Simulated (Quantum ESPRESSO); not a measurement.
**The (001) face of hcp Ru (6-atom slab): surface electronic structure**

Wanted: the bands by layer, the work function or ionisation potential, and valence spectra of the (001) face of hcp Ru (6-atom slab).

From the literature, measured:
- Core-level shift, Ru 3d5/2 first-layer atoms (RuS1) relative to bulk: -390 meV (high-resolution XPS; clean Ru(0001) single crystal; 300 K). “Photoemission Investigation of Oxygen Intercalated Epitaxial Graphene on Ru(0001)”, 2018, arxiv:1802.00075.
- Core-level shift, Ru 3d5/2 second-layer atom S2 relative to bulk, clean surface: 133 meV (high-resolution XPS; clean single-crystal surface). “O- and H- induced surface core level shifts on Ru(0001): Prevalence of the additivity rule”, 2008, arxiv:0810.2977.
- Band energy, upward dispersing band B around Gamma relative to Fermi level: -6 eV (ARPES, 40 eV photons; clean single-crystal surface; 300 K; Rounded band position; surface has residual carbon contamination). “Electronic band structure of ultimately thin silicon oxide on Ru(0001)”, 2019, arxiv:1902.04514.

Calculated with Quantum ESPRESSO 7.5; DFT, PBEsol, plane waves, ultrasoft GBRV pseudopotentials, scalar-relativistic.

### 1. The starting structure

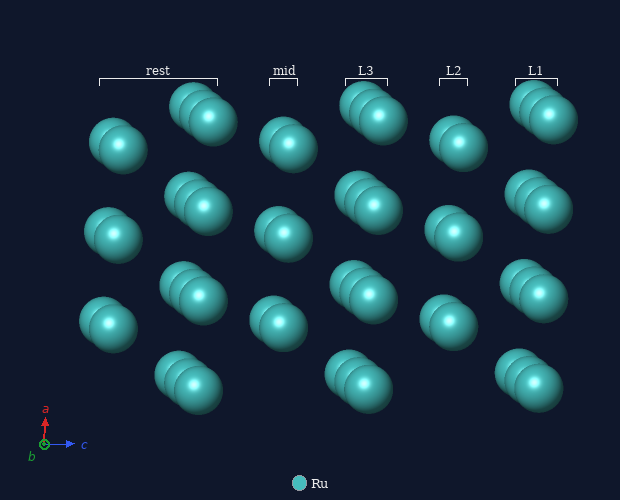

The cell as given, from the side, with the c axis across the page (ruthenium teal). 3×2×1 cells are drawn. Some periodic images of atoms are drawn too.

The cell holds 6 atoms: 6 Ru. Cell: a = 2.706 Å, b = 2.706 Å, c = 24.702 Å, α = 90.0°, β = 90.0°, γ = 60.0°. It derives from Ru. How the cell was made: stoichiometric; both faces alike; layers: 6. Regions: L1, 1 atom (1 Ru); L2, 1 atom (1 Ru); L3, 1 atom (1 Ru); mid, 1 atom (1 Ru); rest, 2 atoms (2 Ru). Vacuum lies along c.

### 2. Relaxing the atoms

Levels and vacuum steps follow bond lengths, so the atoms are relaxed first. 2 atoms are held to stand for the bulk.

relax.in

```
&control
  calculation = 'relax'
  prefix = 'pes'
  outdir = './tmp'
  pseudo_dir = './pp'
  tprnfor = .true.
  nstep = 45
  forc_conv_thr = 0.00117
/
&system
  ibrav = 0
  nat = 6
  ntyp = 1
  ecutwfc = 40.0
  ecutrho = 200.0
  occupations = 'smearing'
  nbnd = 56
  smearing = 'fd'
  degauss = 0.00367
/
&electrons
  conv_thr = 3.6e-08
  mixing_beta = 0.3
  electron_maxstep = 120
  mixing_mode = 'local-TF'
/
&ions
/
ATOMIC_SPECIES
Ru 101.0700 ru_pbesol_v1.2.uspp.F.UPF
CELL_PARAMETERS angstrom
 2.706000000 0.000000000 0.000000000
 1.353000000 2.343464743 0.000000000
 0.000000000 0.000000000 24.702230000
ATOMIC_POSITIONS crystal
Ru 0.000000000 0.000000000 0.716624774
Ru 0.666666667 0.666666667 0.629974865
Ru 0.000000000 0.000000000 0.543324955 0 0 0
Ru 0.666666667 0.666666667 0.456675045 0 0 0
Ru 0.000000000 0.000000000 0.370025135
Ru 0.666666667 0.666666667 0.283375226
K_POINTS automatic
12 12 1 0 0 0
```

On the command line:

```
$ OMP_NUM_THREADS=1 mpirun -n 4 pw.x -nk 4 -in relax.in > relax.out
```

What it wrote:

```text
Program PWSCF v.7.5 starts

     This program is part of the open-source Quantum ESPRESSO suite
     for quantum simulation of materials; please cite
         "P. Giannozzi et al., J. Phys.:Condens. Matter 21 395502 (2009);
         "P. Giannozzi et al., J. Phys.:Condens. Matter 29 465901 (2017);
         "P. Giannozzi et al., J. Chem. Phys. 152 154105 (2020);
          URL
     in publications or presentations arising from this work. More details at

     Parallel version (MPI & OpenMP), running on       4 processor cores
     Number of MPI processes:                 4
     Threads/MPI process:                     1

     MPI processes distributed on     1 nodes
     569191 MiB available memory on the printing compute node when the environment starts

     Current dimensions of program PWSCF are:
     Max number of different atomic species (ntypx) = 10
     Max number of k-points (npk) =  40000
     Max angular momentum in pseudopotentials (lmaxx) =  4
     Message from routine setup:
     using ibrav=0 with symmetry is DISCOURAGED, use correct ibrav instead

     K-points division:     npool     =       4
     Subspace diagonalization in iterative solution of the eigenvalue problem:
     a serial algorithm will be used

     G-vector sticks info
     --------------------
     sticks:   dense  smooth     PW     G-vecs:    dense   smooth      PW
     Sum         361     295     91                50623    36157    6785

     Using Slab Decomposition

     bravais-lattice index     =            0
     lattice parameter (alat)  =       5.1136  a.u.
     unit-cell volume          =    1057.1071 (a.u.)^3
     number of atoms/cell      =            6
     number of atomic types    =            1
     number of electrons       =        96.00
     number of Kohn-Sham states=           56
     kinetic-energy cutoff     =      40.0000  Ry
     charge density cutoff     =     200.0000  Ry
     scf convergence threshold =      3.6E-08
     mixing beta               =       0.3000
     number of iterations used =            8  local-TF  mixing
     energy convergence thresh.=      1.0E-04
     force convergence thresh. =      1.2E-03
     Exchange-correlation= SLA  PW   PSX  PSC
                           (   1   4  10   8   0   0   0)
     nstep                     =           45

     celldm(1)=   5.113599  celldm(2)=   0.000000  celldm(3)=   0.000000
     celldm(4)=   0.000000  celldm(5)=   0.000000  celldm(6)=   0.000000

     crystal axes: (cart. coord. in units of alat)
               a(1) = (   1.000000   0.000000   0.000000 )
               a(2) = (   0.500000   0.866025   0.000000 )
               a(3) = (   0.000000   0.000000   9.128688 )

     reciprocal axes: (cart. coord. in units 2 pi/alat)
               b(1) = (  1.000000 -0.577350  0.000000 )
               b(2) = (  0.000000  1.154701  0.000000 )
               b(3) = (  0.000000  0.000000  0.109545 )

     PseudoPot. # 1 for Ru read from file:
     ./pp/ru_pbesol_v1.2.uspp.F.UPF
     Pseudo is Ultrasoft + core correction, Zval = 16.0
     Generated by new atomic code, or converted to UPF format
     Using radial grid of  967 points,  6 beta functions with:
                l(1) =   0
                l(2) =   0
                l(3) =   1
                l(4) =   1
                l(5) =   2
                l(6) =   2
     Q(r) pseudized with  8 coefficients,  rinner =    1.300   1.300   1.300
                                                       1.300   1.300

     atomic species   valence    mass     pseudopotential
     Ru               16.00   101.07000     Ru( 1.00)

     12 Sym. Ops., with inversion, found ( 6 have fractional translation)

   Cartesian axes

     site n.     atom                  positions (alat units)
         1        Ru     tau(   1) = (   0.0000000   0.0000000   6.5418440  )
         2        Ru     tau(   2) = (   1.0000000   0.5773503   5.7508441  )
         3        Ru     tau(   3) = (   0.0000000   0.0000000   4.9598441  )
         4        Ru     tau(   4) = (   1.0000000   0.5773503   4.1688440  )
         5        Ru     tau(   5) = (   0.0000000   0.0000000   3.3778440  )
         6        Ru     tau(   6) = (   1.0000000   0.5773503   2.5868441  )

     number of k points=    19  Fermi-Dirac smearing, width (Ry)=  0.0037
                       cart. coord. in units 2pi/alat
        k(    1) = (   0.0000000   0.0000000   0.0000000), wk =   0.0138889
        k(    2) = (   0.0000000   0.0962250   0.0000000), wk =   0.0833333
        k(    3) = (   0.0000000   0.1924501   0.0000000), wk =   0.0833333
        k(    4) = (   0.0000000   0.2886751   0.0000000), wk =   0.0833333
        k(    5) = (   0.0000000   0.3849002   0.0000000), wk =   0.0833333
        k(    6) = (   0.0000000   0.4811252   0.0000000), wk =   0.0833333
        k(    7) = (   0.0000000  -0.5773503   0.0000000), wk =   0.0416667
        k(    8) = (   0.0833333   0.1443376   0.0000000), wk =   0.0833333
        k(    9) = (   0.0833333   0.2405626   0.0000000), wk =   0.1666667
        k(   10) = (   0.0833333   0.3367877   0.0000000), wk =   0.1666667
        k(   11) = (   0.0833333   0.4330127   0.0000000), wk =   0.1666667
        k(   12) = (   0.0833333  -0.6254628   0.0000000), wk =   0.1666667
        k(   13) = (   0.1666667   0.2886751   0.0000000), wk =   0.0833333
        k(   14) = (   0.1666667   0.3849002   0.0000000), wk =   0.1666667
        k(   15) = (   0.1666667  -0.6735753   0.0000000), wk =   0.1666667
        k(   16) = (   0.1666667  -0.5773503   0.0000000), wk =   0.0833333
        k(   17) = (   0.2500000  -0.7216878   0.0000000), wk =   0.0833333
        k(   18) = (   0.2500000  -0.6254628   0.0000000), wk =   0.1666667
        k(   19) = (   0.3333333  -0.5773503   0.0000000), wk =   0.0277778

     Dense  grid:    50623 G-vectors     FFT dimensions: (  24,  24, 216)

     Smooth grid:    36157 G-vectors     FFT dimensions: (  24,  24, 192)

     Estimated max dynamical RAM per process >     100.63 MB

     Estimated total dynamical RAM >     365.44 MB

     Initial potential from superposition of free atoms

     starting charge      89.9999, renormalised to      96.0000

     negative rho (up, down):  4.681E-01 0.000E+00
     Starting wfcs are   78 randomized atomic wfcs

     total cpu time spent up to now is        1.3 secs

     per-process dynamical memory:    56.6 Mb

     Self-consistent Calculation

     iteration #  1     ecut=    40.00 Ry     beta= 0.30
     Davidson diagonalization with overlap
     ethr =  1.00E-02,  avg # of iterations =  2.1

     negative rho (up, down):  4.637E-01 0.000E+00

[...]
!    total energy              =   -1165.30613956 Ry
[...]
smearing contrib. (-TS)   =      -0.00364639 Ry
     internal energy E=F+TS    =   -1165.30249317 Ry

     The total energy is F=E-TS. E is the sum of the following terms:
     one-electron contribution =   -9744.21492345 Ry
     hartree contribution      =    4894.43783829 Ry
     xc contribution           =    -154.41045814 Ry
     ewald contribution        =    3838.88505014 Ry

     convergence has been achieved in  14 iterations

[...]
Forces acting on atoms (cartesian axes, Ry/au):

[...]
atom    3 type  1   force =     0.00000000    0.00000000    0.01302367
     atom    4 type  1   force =     0.00000000    0.00000000   -0.01302367
     atom    5 type  1   force =     0.00000000    0.00000000    0.01512384
     atom    6 type  1   force =     0.00000000    0.00000000    0.00183411

     Total force =     0.021545     Total SCF correction =     0.000336
     Energy error            =      4.9E-04 Ry
     Gradient error          =      1.5E-02 Ry/Bohr

     number of scf cycles    =   5
     number of bfgs steps    =   4

     energy             old  =   -1165.3056493606 Ry
     energy             new  =   -1165.3061395559 Ry

     CASE: energy            _new < energy            _old

     WARNING: bfgs curvature condition failed, Theta= 0.950
     new trust radius        =       0.0206264877 bohr
     new conv_thr            =       0.0000000018 Ry

ATOMIC_POSITIONS (crystal)
Ru               0.0000000000        0.0000000000        0.7125899290
Ru               0.6666666670        0.6666666670        0.6304048720
Ru               0.0000000000        0.0000000000        0.5433249550    0   0   0
Ru               0.6666666670        0.6666666670        0.4566750450    0   0   0
Ru               0.0000000000        0.0000000000        0.3695951280
Ru               0.6666666670        0.6666666670        0.2874100710

     XML data file
     NEW-OLD atomic charge density approx. for the potential

[...]
per-process dynamical memory:    62.8 Mb

     Self-consistent Calculation

[...]
total energy              =   -1165.30673010 Ry
[...]
iteration #  8     ecut=    40.00 Ry     beta= 0.30
     Davidson diagonalization with overlap
     ethr =  4.40E-08,  avg # of iterations =  3.2

[...]
total cpu time spent up to now is      207.9 secs

     total energy              =   -1165.30674423 Ry
     estimated scf accuracy    <       0.00000712 Ry

     iteration #  9     ecut=    40.00 Ry     beta= 0.30
     Davidson diagonalization with overlap
     ethr =  7.41E-09,  avg # of iterations =  3.3

     negative rho (up, down):  4.589E-01 0.000E+00

     total cpu time spent up to now is      210.4 secs

     total energy              =   -1165.30674960 Ry
     estimated scf accuracy    <       0.00000377 Ry

     iteration # 10     ecut=    40.00 Ry     beta= 0.30
     Davidson diagonalization with overlap
     ethr =  3.93E-09,  avg # of iterations =  2.5

     negative rho (up, down):  4.589E-01 0.000E+00

     total cpu time spent up to now is      212.7 secs

     total energy              =   -1165.30675176 Ry
     estimated scf accuracy    <       0.00000473 Ry

     iteration # 11     ecut=    40.00 Ry     beta= 0.30
     Davidson diagonalization with overlap
     ethr =  3.93E-09,  avg # of iterations =  1.7

     negative rho (up, down):  4.590E-01 0.000E+00

     total cpu time spent up to now is      214.8 secs

     total energy              =   -1165.30675263 Ry
     estimated scf accuracy    <       0.00000030 Ry

     iteration # 12     ecut=    40.00 Ry     beta= 0.30
     Davidson diagonalization with overlap
     ethr =  3.12E-10,  avg # of iterations =  3.5

     negative rho (up, down):  4.590E-01 0.000E+00

     total cpu time spent up to now is      217.3 secs

     total energy              =   -1165.30675266 Ry
     estimated scf accuracy    <       0.00000119 Ry

     iteration # 13     ecut=    40.00 Ry     beta= 0.30
     Davidson diagonalization with overlap
     ethr =  3.12E-10,  avg # of iterations =  2.9

     negative rho (up, down):  4.590E-01 0.000E+00

     total cpu time spent up to now is      219.5 secs

     total energy              =   -1165.30675270 Ry
     estimated scf accuracy    <       0.00000001 Ry

     iteration # 14     ecut=    40.00 Ry     beta= 0.30
     Davidson diagonalization with overlap
     ethr =  1.12E-11,  avg # of iterations =  4.0

     negative rho (up, down):  4.590E-01 0.000E+00

     total cpu time spent up to now is      222.0 secs

     total energy              =   -1165.30675269 Ry
     estimated scf accuracy    <          2.1E-09 Ry

     iteration # 15     ecut=    40.00 Ry     beta= 0.30
     Davidson diagonalization with overlap
     ethr =  2.17E-12,  avg # of iterations =  2.1

     negative rho (up, down):  4.590E-01 0.000E+00

     total cpu time spent up to now is      223.9 secs

     End of self-consistent calculation

[...]
k = 0.0000 0.3849 0.0000 (  4537 PWs)   bands (ev):

[...]
k = 0.0000 0.4811 0.0000 (  4543 PWs)   bands (ev):

[...]
k = 0.0000-0.5774 0.0000 (  4522 PWs)   bands (ev):

[...]
k = 0.0833 0.1443 0.0000 (  4471 PWs)   bands (ev):

[...]
k = 0.0833 0.2406 0.0000 (  4490 PWs)   bands (ev):

[...]
k = 0.0833 0.3368 0.0000 (  4519 PWs)   bands (ev):

[...]
k = 0.0833 0.4330 0.0000 (  4537 PWs)   bands (ev):

[...]
k = 0.0833-0.6255 0.0000 (  4534 PWs)   bands (ev):

[...]
k = 0.1667 0.2887 0.0000 (  4515 PWs)   bands (ev):

[...]
k = 0.1667 0.3849 0.0000 (  4523 PWs)   bands (ev):

[...]
k = 0.1667-0.6736 0.0000 (  4532 PWs)   bands (ev):

[...]
k = 0.1667-0.5774 0.0000 (  4533 PWs)   bands (ev):

[...]
k = 0.2500-0.7217 0.0000 (  4529 PWs)   bands (ev):

[...]
k = 0.2500-0.6255 0.0000 (  4516 PWs)   bands (ev):

[...]
10.4814  10.7780  11.0295  11.1751  11.3928  11.4348  15.3828  15.8096

          k = 0.3333-0.5774 0.0000 (  4491 PWs)   bands (ev):

   -63.2171 -63.2171 -62.9847 -62.9847 -62.7566 -62.7566 -33.5795 -33.5795
   -33.5079 -33.4927 -33.4921 -33.4921 -33.2685 -33.2248 -33.2248 -33.1016
   -32.9335 -32.9317 -32.9133 -32.9133 -32.8094 -32.8094 -32.7162 -32.7162
     4.3073   4.6867   5.1488   5.1488   5.3318   5.3318   5.4119   5.7792
     5.7792   5.8640   6.0151   6.9645   6.9645   7.1753   7.1753   7.6080
     7.6505   7.6690   7.6690   8.6206   8.6815   9.1013  10.0818  10.5679
    10.5679  10.9419  10.9419  10.9515  11.0832  11.0832  17.1663  17.1663

     the Fermi energy is     9.8986 ev

!    total energy              =   -1165.30675269 Ry
     estimated scf accuracy    <          7.7E-10 Ry
     smearing contrib. (-TS)   =      -0.00361300 Ry
     internal energy E=F+TS    =   -1165.30313969 Ry

     The total energy is F=E-TS. E is the sum of the following terms:
     one-electron contribution =   -9789.09875349 Ry
     hartree contribution      =    4916.86262386 Ry
     xc contribution           =    -154.42392147 Ry
     ewald contribution        =    3861.35691141 Ry

     convergence has been achieved in  15 iterations

     negative rho (up, down):  4.590E-01 0.000E+00

     Forces acting on atoms (cartesian axes, Ry/au):

     atom    1 type  1   force =     0.00000000    0.00000000   -0.00104233
     atom    2 type  1   force =     0.00000000    0.00000000   -0.01231308
     atom    3 type  1   force =     0.00000000    0.00000000    0.01076609
     atom    4 type  1   force =     0.00000000    0.00000000   -0.01076609
     atom
```

Wall time 5.8 min (4 MPI ranks of Arm Neoverse V2, shared host).

Relaxation path:

```
step  energy less that of the first step (eV)  largest force (eV/Å)
   1                                   0.0000                1.0749
   2                                  -0.0552                0.7956
   3                                  -0.0894                0.4857
   4                                  -0.1067                0.4014
   5                                  -0.1133                0.3888
   6                                  -0.1217                0.3166
   7                                  -0.1305                0.1836
   8                                  -0.1345                0.0397
   9                                  -0.1346                0.0536
```

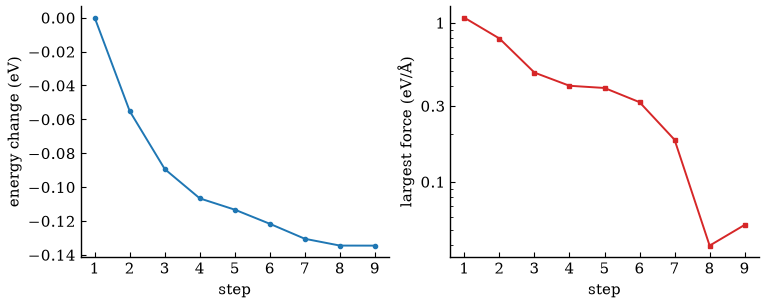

Energy and largest force along the relaxation.

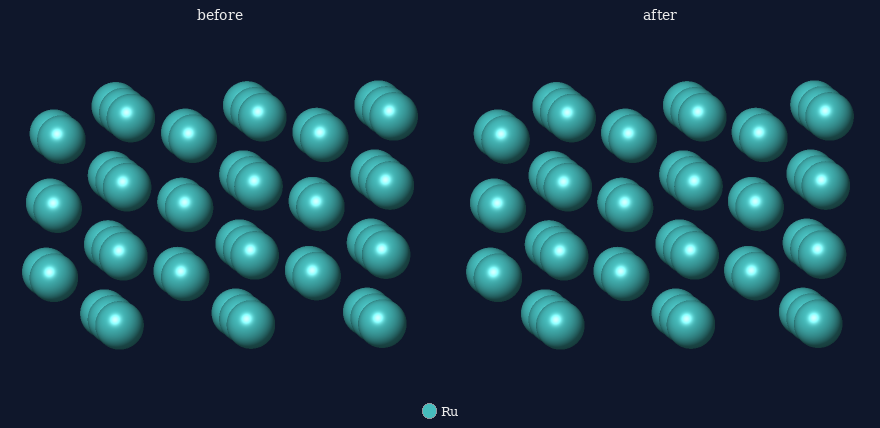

Before and after, at one scale.

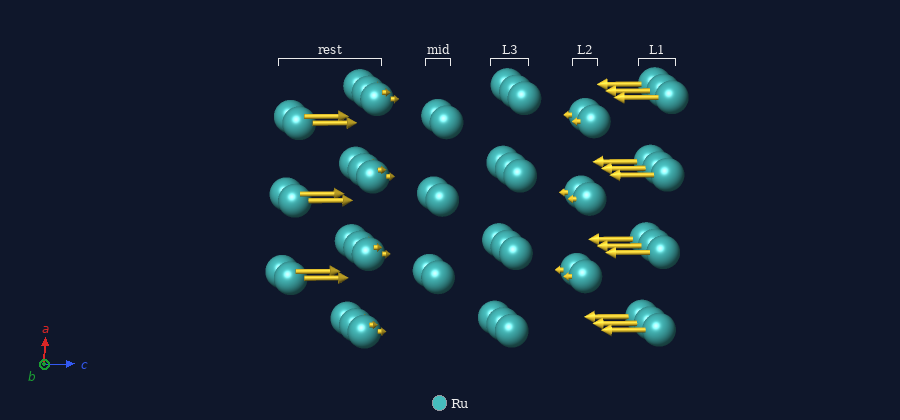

Displacements in the relaxation, exaggerated; the longest in the cell stands for 0.13 Å. 3×2×1 cells are drawn. Some periodic images of atoms are drawn too.

The atoms that moved most (Å):

```
atom     dx     dy      dz  length
 Ru6  0.000  0.000   0.133   0.133
 Ru1  0.000  0.000  -0.133   0.133
 Ru2  0.000  0.000  -0.026   0.026
 Ru5  0.000  0.000   0.026   0.026
```

Final coordinates:

```xyz
6
Lattice="2.7060 0.0000 0.0000 1.3530 2.3435 0.0000 0.0000 0.0000 24.7022" Properties=species:S:1:pos:R:3
Ru    0.0000    0.0000   17.5689
Ru    2.7060    1.5623   15.5358
Ru    0.0000    0.0000   13.4213
Ru    2.7060    1.5623   11.2809
Ru    0.0000    0.0000    9.1664
Ru    2.7060    1.5623    7.1333
```

Numbers from this step:

```
free energy  : -15854.8190 eV
Fermi energy : 9.895 eV
```

The relaxation ends 22 meV an atom lower, with a reported largest force of 0.054 eV/Å.

[end of part 1 of 3]

[Logs are printed without paths, hosts, clocks, repeated set-up lines and the standing remarks that a program may print on its own settings, such as how far it seeks lower states.]

[Hosts, paths, dates, database ids (printed as entryN), source tags and the programs' standing remarks are cut or masked in the printed files.]

[Maps of the electrostatic potential energy from the unnamed code leave out the sawtooth potential of an applied field or a dipole correction, so their vacuum need not be flat; work functions include it.]
